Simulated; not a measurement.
# Run report: SiC, geometry relaxation

The run: geometry relaxation of SiC (F-43m, 2 atoms in the cell). Method and program: DFT, PBE, dispersion d4, plane waves, PAW, no spin polarisation.

The structure was made by swapping elements on the sites of another compound; it need not be a known phase.

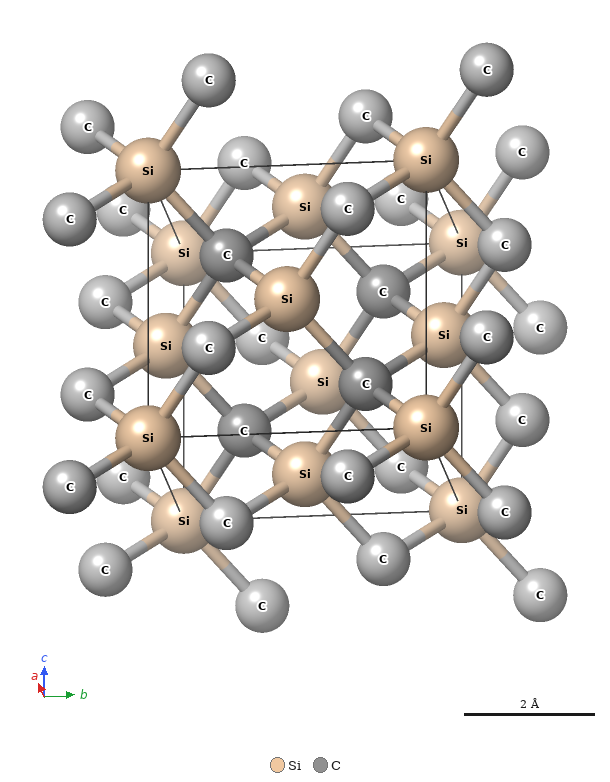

Figure 1. The structure as given in the input (ball-and-stick view of the cell 4 times as large as that of the calculation, set on its symmetry axes, seen at an oblique angle; neighbours outside the cell are drawn fainter). Near neighbours in the crystal (not all of them lie inside the picture): Si has 4 C at 1.88 Å; C has 4 Si at 1.88 Å.

### Input file
```yaml
crystal:
  lattice:
    - [0.0, 2.1651214207, 2.1651214207]
    - [2.1651214207, 0.0, 2.1651214207]
    - [2.1651214207, 2.1651214207, 0.0]
  atoms:
    - { symbol: Si, position: [0.0, 0.0, 0.0] }
    - { symbol: C, position: [0.75, 0.75, 0.75] }
basis:
  ecutwfc: "800 eV"
kpoints:
  mp_grid: { grid: [12, 12, 12] }
hamiltonian:
  xc: pbe
  dispersion: d4
scf:
  occupations: { method: gaussian, width: 0.02 }
output:
  forces: true
  eigenvalues: true
  stress: true
relax:
  adjacent_minimum: "off"
  f_tol: 0.01
  max_steps: 60
  cell: { stress_tol: 0.1 }
```

Command:
```bash
dft run input.yaml --threads 1 --pin off --max-ram 2560MiB --backend cpu --events-out ev --progress --plain --runs-dir out
```

### Output
```
Engine: dft, aarch64-unknown-linux-gnu
Pseudopotentials: kind: paw
Pseudopotential: Si, paw, valence charge 4, recommended cutoff 420 eV (normal), Si.paw
Pseudopotential: C, paw, valence charge 4, recommended cutoff 420 eV (normal), C.paw
Functional definition: PBE
  parameter kappa = 0.804
  parameter beta = 0.06672455060314922
  exchange = pbe_x(kappa = kappa, mu = beta*pi^2/3)
  correlation = pbe_c(beta = beta)
Crystal: 2 atoms, lattice volume = 20.299 Å³
Basis set: ecut = 800 eV, 1037 PW (Γ), exchange–correlation on 60×60×60 points (8 copies of the dense FFT grid, shifted against one another)
Bands: 8, of which v1, the nominal top of the filled ones, is band 4 counted from 1 (3 counted from 0)
Symmetry: 24 space group operations
Space group: F-43m (ITA 216), of the structure as read, at distance tolerance 2.7e-5 Å
k-points: 72 of 1728 (time reversal used)
Non-local potential: Si, projectors of the file, l = 0: 2, l = 1: 2, l = 2: 2
Non-local potential: C, projectors of the file, l = 0: 2, l = 1: 2, l = 2: 1
PAW form: soft (Blöchl's): semilocal exchange-correlation on the pseudo side does not see the compensation charge
PAW one-centre angular grid: Si, 110 points (default); XC on 64 Gauss nodes
PAW one-centre angular grid: C, 110 points (default); XC on 64 Gauss nodes
Initial density: superposition of atomic densities (neutral atoms: chi_scale 0, normalization atom), corrected by the library's trained network
Initial wavefunctions: pseudopotential atomic-orbital guess
Functional: x = pbe(κ = 0.804, μ = 0.2195149727645171), c = pbe(β = 0.06672455060314922)
SCF iter   1: F=—  HF=-887.816363 eV  |F-HF|=—  |Δ(HF+E_count)|=         —  Δρ=2.05e-3  dr2=8.16e-4  ethr=1.77e-3  ⟨swp⟩=6.1  Hψ=5045  notcnv=0
preconditioner: auto → none  [insulator: Δε(μ)=1.321 eV  Ē_g=14.217 eV  σ=0.020 eV  W_gap=1.00  n_scr=0 (ndim 8)  ℏωp=23.3 eV  f_vac=0.000  D(μ)=0.00/eV (n_scr^D=0)  ε∞_Penn≈3.7]
SCF iter   2: F=—  HF=-887.816385 eV  |F-HF|=—  |Δ(HF+E_count)|=   2.24e-5  Δρ=7.92e-4  dr2=6.71e-5  ethr=1.02e-5  ⟨swp⟩=2.3  Hψ=1602  notcnv=0
SCF iter   3: F=—  HF=-887.816393 eV  |F-HF|=—  |Δ(HF+E_count)|=   8.08e-6  Δρ=3.63e-4  dr2=6.39e-6  ethr=8.38e-7  ⟨swp⟩=2.7  Hψ=863  notcnv=0
SCF iter   4: F=—  HF=-887.816413 eV  |F-HF|=—  |Δ(HF+E_count)|=   1.93e-5  Δρ=4.17e-5  dr2=2.47e-7  ethr=7.99e-8  ⟨swp⟩=2.1  Hψ=837  notcnv=0
iter 5 did not close the SCF: its close was put off for the readings that it lacked (scf_convergence_deferred on its scf_iter line)
SCF iter   5: F=-887.816413 eV  HF=-887.816413 eV  |F-HF|=1.45e-9  |Δ(HF+E_count)|=   2.00e-7  Δρ=2.79e-6  dr2=8.37e-10  ethr=3.09e-9  ⟨swp⟩=2.1  Hψ=858  notcnv=0
SCF iter   6: F=-887.816413 eV  HF=-887.816413 eV  |F-HF|=3.47e-11  |Δ(HF+E_count)|=   1.57e-9  Δρ=4.03e-7  dr2=2.01e-11  ethr=1.05e-11  ⟨swp⟩=1.6  Hψ=1732  notcnv=0
SCF 1 converged in 6 iterations: F = -887.816413 eV  dr2 = 2.01e-11
  greatest PAW one-centre occupation: 0.648 electrons in one spin orbital (limit 2), on the C atom at site 1 (counted from 0), in its partial waves of l = 0
relax step   1: F+E_penalty+E_count = -887.81641292 eV  Δ(F+E_penalty+E_count) = +0.000e0 eV  max|allowed force component| = 3.701e-16 eV/Å  Δτ_max = 0.0000 Å  P = +3.348 GPa  Ω = 20.299 Å³  (6 SCF iters, dr2 threshold 1.00e-7 eV, accepted)
Crystal: 2 atoms, lattice volume = 20.453 Å³
Basis set: ecut = 800 eV, 1067 PW (Γ), exchange–correlation on 60×60×60 points (8 copies of the dense FFT grid, shifted against one another)
Initial density: handed on by an earlier stage of this run
Initial wavefunctions: those handed on with the density
iter 1 solved again at ethr=1.19e-5 eV; its pass at ethr=3.10e-3 eV (dr2=9.51e-4 eV) is discarded
SCF iter   1: F=—  HF=-887.819082 eV  |F-HF|=—  |Δ(HF+E_count)|=         —  Δρ=1.93e-3  dr2=9.36e-4  ethr=1.19e-5  ⟨swp⟩=1.0  Hψ=4824  notcnv=0
preconditioner: auto → none  [insulator: Δε(μ)=1.325 eV  Ē_g=14.145 eV  σ=0.020 eV  W_gap=1.00  n_scr=0 (ndim 8)  ℏωp=23.2 eV  f_vac=0.000  D(μ)=0.00/eV (n_scr^D=0)  ε∞_Penn≈3.7]
SCF iter   2: F=—  HF=-887.818802 eV  |F-HF|=—  |Δ(HF+E_count)|=   2.79e-4  Δρ=4.74e-4  dr2=3.80e-5  ethr=1.17e-5  ⟨swp⟩=2.3  Hψ=1101  notcnv=0
SCF iter   3: F=—  HF=-887.818792 eV  |F-HF|=—  |Δ(HF+E_count)|=   1.03e-5  Δρ=1.44e-4  dr2=3.75e-6  ethr=4.75e-7  ⟨swp⟩=2.6  Hψ=840  notcnv=0
SCF iter   4: F=-887.818792 eV  HF=-887.818792 eV  |F-HF|=3.13e-8  |Δ(HF+E_count)|=   2.84e-7  Δρ=1.89e-5  dr2=4.75e-8  ethr=2.50e-9  ⟨swp⟩=3.0  Hψ=2282  notcnv=0
SCF 2 converged in 4 iterations: F = -887.818792 eV  dr2 = 4.75e-8
  greatest PAW one-centre occupation: 0.647 electrons in one spin orbital (limit 2), on the C atom at site 1 (counted from 0), in its partial waves of l = 0
relax step   2: F+E_penalty+E_count = -887.81879197 eV  Δ(F+E_penalty+E_count) = -2.379e-3 eV  max|allowed force component| = 1.642e-16 eV/Å  Δτ_max = 0.0000 Å  P = +1.608 GPa  Ω = 20.453 Å³  energy of the carried Pulay correction = -1.204e-6 eV  (4 SCF iters, dr2 threshold 2.00e-7 eV, accepted)
Crystal: 2 atoms, lattice volume = 20.598 Å³
iter 1 solved again at ethr=1.03e-5 eV; its pass at ethr=3.10e-3 eV (dr2=8.24e-4 eV) is discarded
SCF iter   1: F=—  HF=-887.819778 eV  |F-HF|=—  |Δ(HF+E_count)|=         —  Δρ=1.79e-3  dr2=8.12e-4  ethr=1.03e-5  ⟨swp⟩=1.0  Hψ=4820  notcnv=0
preconditioner: auto → none  [insulator: Δε(μ)=1.334 eV  Ē_g=14.080 eV  σ=0.020 eV  W_gap=1.00  n_scr=0 (ndim 8)  ℏωp=23.1 eV  f_vac=0.000  D(μ)=0.00/eV (n_scr^D=0)  ε∞_Penn≈3.7]
SCF iter   2: F=—  HF=-887.819539 eV  |F-HF|=—  |Δ(HF+E_count)|=   2.39e-4  Δρ=4.50e-4  dr2=3.44e-5  ethr=1.01e-5  ⟨swp⟩=2.3  Hψ=1098  notcnv=0
SCF iter   3: F=—  HF=-887.819529 eV  |F-HF|=—  |Δ(HF+E_count)|=   1.02e-5  Δρ=1.38e-4  dr2=3.47e-6  ethr=4.30e-7  ⟨swp⟩=2.6  Hψ=840  notcnv=0
SCF iter   4: F=-887.819528 eV  HF=-887.819528 eV  |F-HF|=3.21e-8  |Δ(HF+E_count)|=   1.41e-7  Δρ=1.85e-5  dr2=4.61e-8  ethr=2.50e-9  ⟨swp⟩=3.0  Hψ=2281  notcnv=0
SCF 3 converged in 4 iterations: F = -887.819528 eV  dr2 = 4.61e-8
  greatest PAW one-centre occupation: 0.646 electrons in one spin orbital (limit 2), on the C atom at site 1 (counted from 0), in its partial waves of l = 0
relax step   3: F+E_penalty+E_count = -887.81952842 eV  Δ(F+E_penalty+E_count) = -7.365e-4 eV  max|allowed force component| = 1.388e-16 eV/Å  Δτ_max = 0.0000 Å  P = +0.034 GPa  Ω = 20.598 Å³  energy of the carried Pulay correction = -2.326e-6 eV  (4 SCF iters, dr2 threshold 2.00e-7 eV, accepted)
Initial wavefunctions: pseudopotential atomic-orbital guess (no wavefunctions were taken with the density)
iter 1 solved again at ethr=7.29e-8 eV; its pass at ethr=3.10e-3 eV (dr2=5.83e-6 eV) is discarded
SCF iter   1: F=—  HF=-887.819530 eV  |F-HF|=—  |Δ(HF+E_count)|=         —  Δρ=1.86e-5  dr2=4.66e-8  ethr=7.29e-8  ⟨swp⟩=3.0  Hψ=6564  notcnv=0
preconditioner: auto → none  [insulator: Δε(μ)=1.356 eV  Ē_g=14.088 eV  σ=0.020 eV  W_gap=1.00  n_scr=0 (ndim 8)  ℏωp=23.1 eV  f_vac=0.000  D(μ)=0.00/eV (n_scr^D=0)  ε∞_Penn≈3.7]
SCF iter   2: F=—  HF=-887.819531 eV  |F-HF|=—  |Δ(HF+E_count)|=   7.08e-7  Δρ=9.88e-6  dr2=1.18e-8  ethr=5.82e-10  ⟨swp⟩=2.0  Hψ=764  notcnv=0
SCF iter   3: F=—  HF=-887.819531 eV  |F-HF|=—  |Δ(HF+E_count)|=   1.27e-8  Δρ=1.62e-6  dr2=5.96e-10  ethr=1.47e-10  ⟨swp⟩=2.5  Hψ=854  notcnv=0
SCF iter   4: F=-887.819531 eV  HF=-887.819531 eV  |F-HF|=1.47e-11  |Δ(HF+E_count)|=  1.21e-10  Δρ=3.74e-7  dr2=1.21e-11  ethr=1.00e-12  ⟨swp⟩=4.9  Hψ=1855  notcnv=0
SCF 4 converged in 4 iterations: F = -887.819531 eV  dr2 = 1.21e-11
relax step   4: F+E_penalty+E_count = -887.81953077 eV  Δ(F+E_penalty+E_count) = -2.345e-6 eV  max|allowed force component| = 1.480e-16 eV/Å  Δτ_max = 0.0000 Å  P = +0.035 GPa  Ω = 20.598 Å³  stress off target by 3.45e-2 GPa  SCF on the basis re-selected at this cell (its energy is not comparable with the rows above)  (4 SCF iters)
```

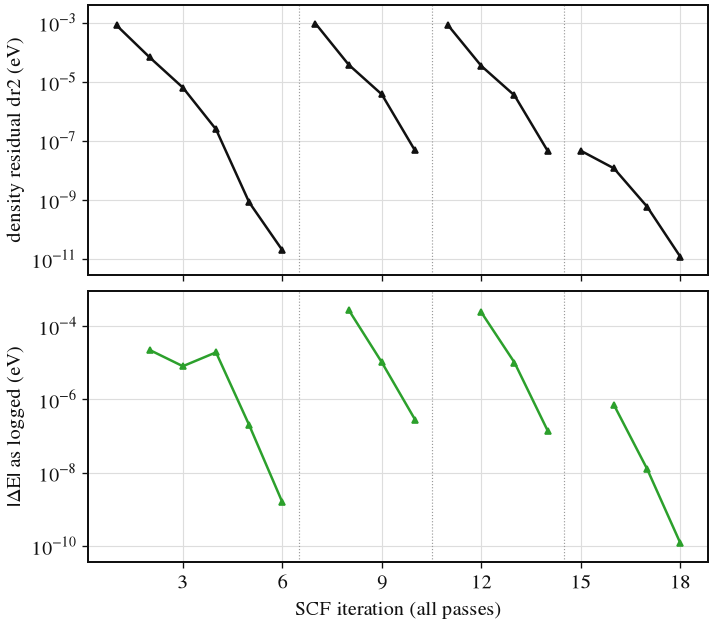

Figure 2. Convergence of the self-consistent field: density residual dr2 and size of the energy change against the SCF iteration. The dotted lines part the SCF passes of the relaxation: geometry steps, rejected trials and re-solves on a re-selected basis. The passes take 6, 4, 4 and 4 iterations.

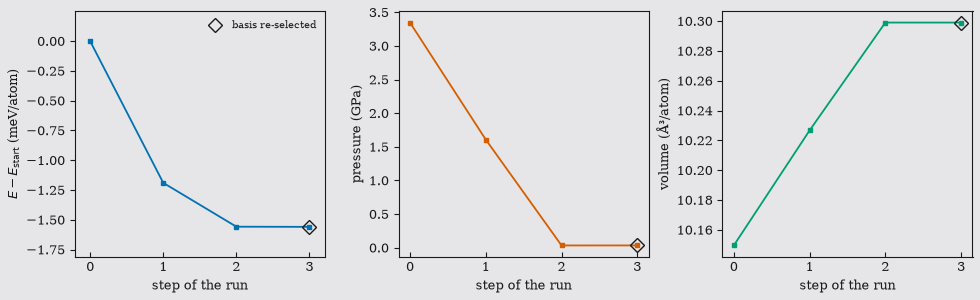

Figure 3. Progress of the relaxation, step by step (the first geometry is step 0 here and step 1 in the log). Over 2 geometry steps the energy falls by 1.6 meV per atom. All forces vanish by symmetry, so only the cell relaxes. The pressure goes from 3.35 to 0.03 GPa. The atoms keep their places relative to the cell (all moves are under 0.005 Å). A last SCF at the same geometry on a re-selected plane-wave basis shifts the energy by next to nothing (0.0 meV per atom).

```
basis re-selected at this cell: Δ(F+E_penalty+E_count) = -2.345e-6 eV, ΔP = +0.000 GPa vs the last step (what re-selecting the basis moved, of the pressure what is left beyond the Pulay correction that the steps carried, after the strain that the cell walked since its last selection, with what the two solves' SCF thresholds leave and, on support functions, any second-order correction that the steps lacked; it is no measure of the basis error at this ecutwfc). This SCF's stress stands 3.45e-2 GPa from its target on what of the cell is left free (relax.cell.stress_tol is 1.00e-1 GPa) and its largest allowed force component is 1.48e-16 eV/Å (relax.f_tol is 1.00e-2 eV/Å): within both
SCF converged after 4 iterations
Free energy (F): -887.819531 eV
Harris-Foulkes:  -887.819531 eV  (|F-HF|=1.47e-11)
Internal energy: -887.819531 eV  (E = F + TS)
E sigma→0 (E₀):  -887.819531 eV
Fermi energy:    10.214397 eV
--- Per-component energies (eV) ---
  E_band       = 29.058351
  E_kinetic    = 135.947697
  E_local      = -104.148861  (includes V_loc(G=0)·N_el)
  E_nonlocal   = 51.945091
  E_hartree    = 32.014603
  E_xc         = -105.577000
  E_vxc        = -109.465871  (∫ρ·V_xc dr)
  E_paw        = -612.123908  (= ΣΔE_a)
  E_vpaw       = -9.248900  (= ΣTr[D̂ρ^β])
  E_aug_tail   = 0.000001  (compensation charges beyond the density's cutoff)
  E_ewald      = -285.216018
  E_disp       = -0.661137  (pairwise vdW)
  E_smearing   = -0.000000  (= −TS)
  E_closure    = -0.000000  (closes the sum)
  Σ components = -887.819531   (vs F -887.819531, Δ=0.00e0)
--- Forces (eV/Å), atoms counted from 1 ---
  atom   1  Si    -0.00000000     0.00000000     0.00000000
  atom   2  C      0.00000000    -0.00000000    -0.00000000
  max |Σ_I F_I| component: 6.48e-17 eV/Å
--- Stress (GPa, compression-positive) ---
        0.034515      -0.000000       0.000000
        0.000000       0.034515       0.000000
        0.000000       0.000000       0.034515
  P = ⅓ Tr σ = 0.0345 GPa (0.345 kbar)
--- Band table (eV; the first three rows and the last of 72) ---
  k-point 0: bands = ["-5.9025", "9.5366", "9.5366", "9.5366", "15.8045", "16.8779", "16.8779", "16.8779"]
  k-point 1: bands = ["-5.7661", "8.8094", "9.4416", "9.4416", "16.0435", "17.0313", "17.0538", "17.0538"]
  k-point 2: bands = ["-5.3611", "7.1631", "9.2065", "9.2065", "15.9138", "17.3952", "17.3952", "17.9225"]
  k-point 71: bands = ["-0.6288", "2.5077", "4.5292", "4.8347", "14.7507", "19.0115", "19.0403", "19.3279"]
--- Relaxed structure (3 steps of the walk, 3 accepted, 1 SCFs on fresh bases) ---
  F+E_penalty+E_count = -887.81953077 eV   max|allowed force component| = 1.480e-16 eV/Å   (the final SCF, on the basis selected at the relaxed cell)
  cell:  # Å, volume = 20.5980 Å³
    - [7.643058049343376e-35, 2.1756977815236422, 2.1756977815236422]
    - [2.1756977815236422, 1.847072361924651e-33, 2.1756977815236422]
    - [2.1756977815236422, 2.1756977815236422, 2.254702124556298e-33]
  atoms:
    - { symbol: Si, position: [1.2068817714357442e-34, -2.2411863989713674e-34, -1.0204057971544054e-34] }
    - { symbol: C, position: [0.7500000000000001, 0.7500000000000001, 0.7500000000000001] }
```

### Trajectory as extended XYZ (Å, eV, eV/Å), 4 frames, from step=1 to step=4
```
2
Lattice="0.0000 2.1651 2.1651 2.1651 0.0000 2.1651 2.1651 2.1651 0.0000" Properties=species:S:1:pos:R:3:forces:R:3 step=1 energy=-887.81641 pressure_GPa=3.35
Si    0.0000    0.0000    0.0000    0.0000   0.0000   0.0000
C     3.2477    3.2477    3.2477    0.0000   0.0000   0.0000
2
Lattice="0.0000 2.1706 2.1706 2.1706 0.0000 2.1706 2.1706 2.1706 0.0000" Properties=species:S:1:pos:R:3:forces:R:3 step=2 energy=-887.81879 pressure_GPa=1.61
Si    0.0000    0.0000    0.0000    0.0000   0.0000   0.0000
C     3.2559    3.2559    3.2559    0.0000   0.0000   0.0000
2
Lattice="0.0000 2.1757 2.1757 2.1757 0.0000 2.1757 2.1757 2.1757 0.0000" Properties=species:S:1:pos:R:3:forces:R:3 step=3 energy=-887.81953 pressure_GPa=0.03
Si    0.0000    0.0000    0.0000    0.0000   0.0000   0.0000
C     3.2635    3.2635    3.2635    0.0000   0.0000   0.0000
2
Lattice="0.0000 2.1757 2.1757 2.1757 0.0000 2.1757 2.1757 2.1757 0.0000" Properties=species:S:1:pos:R:3:forces:R:3 step=4 energy=-887.81953 pressure_GPa=0.03
Si    0.0000    0.0000    0.0000    0.0000   0.0000   0.0000
C     3.2635    3.2635    3.2635    0.0000   0.0000   0.0000
```

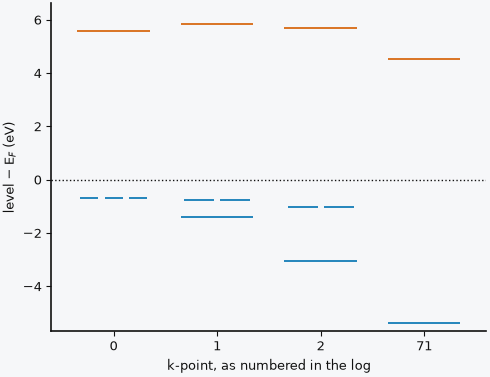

Figure 4. Kohn–Sham levels near the Fermi level (dotted) at the few k-points that the log prints; levels within 0.02 eV of each other stand side by side. Among these points the highest filled and lowest empty levels are 5.21 eV apart; the gap on the full mesh, 1.36 eV, has an edge at a point that isn't printed.

### Results in brief

| quantity | value |
| --- | --- |
| outcome | converged |
| space group (tolerance 0.01 Å) | F-43m (216) |
| electrons treated | 8 |
| free energy | −887.8195 eV |
| Fermi energy | 10.214 eV |
| gap on the k-point mesh | 1.36 eV |
| pressure | 0.03 GPa |
| final volume | 20.60 Å³ |
| largest force (length of the vector) at the end | under 0.001 eV/Å |
| final cell | a = 3.077 Å, b = 3.077 Å, c = 3.077 Å, α = 60.00°, β = 60.00°, γ = 60.00° |
| hardware | 1 thread of Arm Neoverse V2, 24 GiB of memory available, shared host |
| wall time | 12 s |
| peak memory | 0.35 GiB |

### Remarks

Settings chosen away from the usual ones: basis.ecutwfc set to 800 eV (from 420); hamiltonian.dispersion set to d4.
